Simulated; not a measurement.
# 1H-MoTe₂ monolayer stretched by 3 %: filled and empty states in two spectra

1H-MoTe₂ monolayer stretched by 3 %; a = 3.624 Å in the plane. A PBEsol calculation by the program (a plane-wave cutoff of 420 eV and 12 × 12 × 1 k-points). Each shell's density of states is weighted with its atomic cross section and its angular factor (linearly polarised light, analyser at 10°) and broadened (Gaussian of 0.45 eV, Lorentzian of 0.05 eV growing by 0.05 eV per eV of depth). Atoms further below the surface count less. The inverse spectrum is the broadened density of empty states without matrix elements.

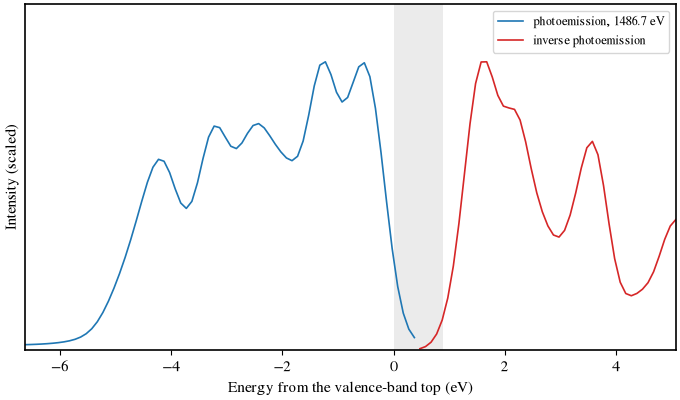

The levels leave a gap of 0.9 eV (shaded). Read at a tenth of each curve's maximum in the plot, the two spectra stand 0.6 eV apart: the photoemission edge reaches 0.2 eV into the gap, where the tails of deeper lines add a background. By the density of states the highest filled states are a mix of Mo 4d (52 %) and Te 5p (44 %); the lowest empty ones are mainly Mo 4d (62 %) with Te 5p (32 %). Weighted with their cross sections, the filled states in the plot are a mix of Te 5p (55 %) and Mo 4d (40 %).

PBEsol as a rule gives too small a gap. The run has no spin–orbit coupling, which matters for Te.

Cost of the run (SCF, states at listed k-points and DOS, PBEsol, Te2Mo, 3 atoms, k-mesh 12×12×1, cutoff 420 eV): 11 s of wall time on 4 threads of Arm Neoverse V1, shared host.
